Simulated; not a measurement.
**Li: 9 runs along one coordinate**

System: Li (P6₃/mmc, 2 atoms in the cell).
Method: DFT, PBE, all-electron PAW with datasets made for the crystal, scalar-relativistic, no spin polarisation.

The 9 runs differ only in the geometry, by an even scaling of the cell at fixed fractional positions. The structure derives from an entry of the Crystallography Open Database.

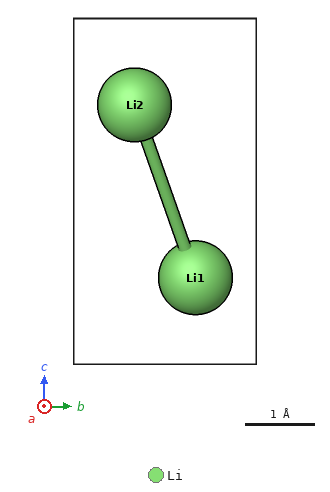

Figure 1. The structure of run 5 (ball-and-stick view of the cell of the calculation, along the a axis; atoms are numbered from 1 in the order of the input).

### Input of run 5
```yaml
crystal:
  lattice:
    - [3.1005973844, 0.0, 0.0]
    - [-1.5502986922, 2.6851961018, 0.0]
    - [0.0, 0.0, 5.075966428]
  atoms:
    - { symbol: Li, position: [0.3333333333, 0.6666666667, 0.25] }
    - { symbol: Li, position: [0.6666666667, 0.3333333333, 0.75] }
kpoints:
  mp_grid: { grid: [15, 15, 8] }
scf:
  occupations: { method: fermi_dirac, width: 0.08 }
hamiltonian:
  xc: pbe
  pseudopotentials: { kind: all_electron, datasets: crystal }
output:
  forces: true
  stress: true
  eigenvalues: true
  efg: { contact_densities: true }
```

Command:
```bash
dft run input.yaml --threads 1 --pin off --max-ram 3072MiB --backend cpu --events-out ev --progress --plain --runs-dir out
```

Lattice vectors (Å) and fractional positions of run 5:
```
   3.100597    0.000000    0.000000
  -1.550299    2.685196    0.000000
   0.000000    0.000000    5.075966
Li  0.333333  0.666667  0.250000
Li  0.666667  0.333333  0.750000
```

Run 2 differs from it as follows:
```diff
-    - [3.1005973844, 0.0, 0.0]
-    - [-1.5502986922, 2.6851961018, 0.0]
-    - [0.0, 0.0, 5.075966428]
+    - [3.048034732, 0.0, 0.0]
+    - [-1.524017366, 2.6396755095, 0.0]
+    - [0.0, 0.0, 4.989916475]
```

### Results, with one run withheld

| run | volume per atom (Å³) | free energy per atom, from the lowest run given (meV) | pressure (GPa) |
| --- | --- | --- | --- |
| 1 | 20.063 | 0.00 | 0.13 |
| 2 | 20.074 | ? | ? |
| 3 | 20.490 | 0.06 | −0.16 |
| 4 | 20.917 | 0.85 | −0.43 |
| 5 | 21.131 | 1.50 | −0.55 |
| 6 | 21.557 | 3.28 | −0.78 |
| 7 | 21.771 | 4.39 | −0.89 |
| 8 | 22.198 | 7.04 | −1.09 |
| 9 | 22.625 | 10.19 | −1.27 |

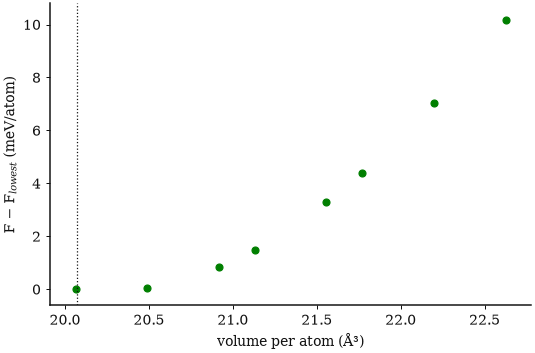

Figure 2. Free energy per atom of the runs given; the dotted line marks run 2.

Fit the runs given and predict run 2.

A cubic polynomial in V^(−2/3) (the Birch–Murnaghan form), fitted to the 8 runs given, misses them by under 0.01 meV per atom. With x = V^(−2/3) − 0.13007 Å⁻², it reads F = 2.2043 − 1003.5 x + 1.1206e+05 x² − 2.9484e+05 x³ (meV per atom). At run 2 it gives −0.01 meV per atom, and the run itself gives −0.01. The slope of the fit gives a pressure −dF/dV of 0.12 GPa there, and the run prints 0.12 GPa. The fit has its minimum at 20.244 Å³ per atom, where V d²F/dV² gives 13.8 GPa. Cell shape and fractional positions are held, so this is the stiffness under even scaling; the relaxed bulk modulus wasn't computed.

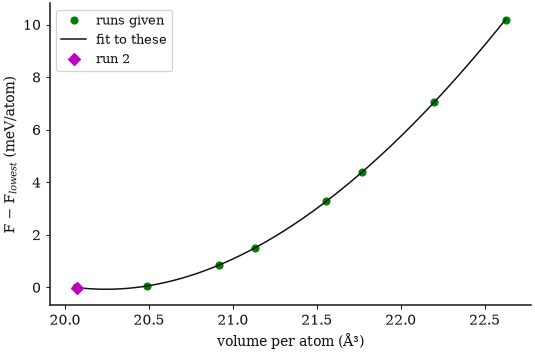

Figure 3. The fit and the withheld run.

### Output, shortened to warnings, some set-up lines, iterations and results (run 2)
```
Basis set: ecut = 100 eV, 99 PW (Γ), exchange–correlation on 20×20×36 points (8 copies of the dense FFT grid, shifted against one another)
Symmetry: 24 space group operations
k-points: 135 of 1800
Initial density: superposition of atomic densities (neutral atoms: chi_scale 0, normalization atom)
[...]
SCF iter   1: F=—  HF=-409.365566 eV  |F-HF|=—  |Δ(HF+E_count)|=         —  Δρ=2.66e-3  dr2=3.40e-3  ethr=1.63e-4  ⟨swp⟩=4.3  Hψ=5101  notcnv=0
SCF iter   2: F=—  HF=-409.376636 eV  |F-HF|=—  |Δ(HF+E_count)|=   1.11e-2  Δρ=1.94e-3  dr2=2.00e-3  ethr=1.63e-4  ⟨swp⟩=2.6  Hψ=1067  notcnv=0
SCF iter   3: F=—  HF=-409.383651 eV  |F-HF|=—  |Δ(HF+E_count)|=   7.02e-3  Δρ=3.52e-4  dr2=6.92e-5  ethr=3.49e-6  ⟨swp⟩=1.9  Hψ=3068  notcnv=0
SCF iter   4: F=—  HF=-409.383683 eV  |F-HF|=—  |Δ(HF+E_count)|=   3.16e-5  Δρ=1.13e-4  dr2=7.09e-6  ethr=3.46e-6  ⟨swp⟩=1.9  Hψ=864  notcnv=0
SCF iter   5: F=-409.383688 eV  HF=-409.383688 eV  |F-HF|=1.95e-9  |Δ(HF+E_count)|=   4.77e-6  Δρ=8.56e-7  dr2=2.70e-10  ethr=3.55e-7  ⟨swp⟩=1.9  Hψ=860  notcnv=0
SCF 1 converged in 5 iterations: F = -409.383687 eV  dr2 = 2.70e-10
  Residual-converged pass: ⟨swp⟩=3.3  Hψ=1095  notcnv=0  max |occ|·‖R‖ = 5.1e-6 eV (tolerance 5.3e-6 eV)  dr2=3.85e-10  dr2_onsite=2.32e-9  max |Δocc| = 8.0e-8
SCF converged after 5 iterations
Free energy (F): -409.383687 eV
Harris-Foulkes:  -409.383687 eV  (|F-HF|=1.95e-9)
Internal energy: -409.362681 eV  (E = F + TS)
E sigma→0 (E₀):  -409.373184 eV
Entropy (-TS):   -0.021007 eV (-10.503 meV/atom)
Past the cutoff: the bands carry plane waves up to 1.75 times it, of which those up to 1.5 times it add -0.000055 eV an atom, each by itself; the spheres take 0.000045 eV an atom off the energy for waves past 1.75 times it
By the cutoff:   a pressure is off by up to 0.004 GPa (1.2 times the spheres' own share and the shells' term, over an atom's volume, and 0.004 GPa: a bound that held against runs at twice the plane waves)
Past the cutoffs: a stress includes 0.0000 GPa for waves and charges beyond them, in addition to the slope of what the spheres take
In the spheres:  the bands' charges fall short by 1.3e-6 e at most (sound up to 1e-3)
Fermi energy:    0.934654 eV
--- Per-component energies (eV) ---
  E_band       = -0.906961
  E_kinetic    = 6.684745
  E_local      = 3.171954  (includes V_loc(G=0)·N_el)
  E_nonlocal   = 2.688435
  E_hartree    = 0.032476
  E_xc         = -10.512323
  E_vxc        = -13.070359  (∫ρ·V_xc dr)
  E_paw        = -403.699309  (= ΣΔE_a)
  E_vpaw       = -8.020536  (= ΣTr[D̂ρ^β])
  E_ewald      = -15.302524
  E_smearing   = -0.021007  (= −TS)
  E_closure    = 7.573865  (closes the sum)
  Σ components = -409.383687   (vs F -409.383687, Δ=0.00e0)
  The terms above E_closure are by the made datasets' own strengths, without shells solved beside the bands.
--- Forces (eV/Å), atoms counted from 1 ---
  atom   1  Li    -0.00000000     0.00000000     0.00000000
  atom   2  Li    -0.00000000    -0.00000000     0.00000000
  max |Σ_I F_I| component: 6.94e-18 eV/Å
--- Stress (GPa, compression-positive) ---
        0.117105       0.000000       0.000000
        0.000000       0.117105       0.000000
        0.000000       0.000000       0.119128
  P = ⅓ Tr σ = 0.1178 GPa (1.178 kbar)
--- PAW observables at the nuclei: V_zz in 10²¹ V/m², potentials from the cell's mean, atoms counted from 1 ---
  atom   1  Li V_zz =    -0.000722   η = 0.0000   by run symmetry: allowed
            electrostatic potential = -161.461883 V   contact ρ = 94.764345 e/Å³
  atom   2  Li V_zz =    -0.000722   η = 0.0000   by run symmetry: allowed
            electrostatic potential = -161.461883 V   contact ρ = 94.764345 e/Å³
```

Cost: 9 timed runs behind this (inputs of 2 atoms) needed 1.8 to 2.2 s of wall time each (median 1.9 s), on one thread of Arm Neoverse V2. The hosts were shared, and the program was a development build.
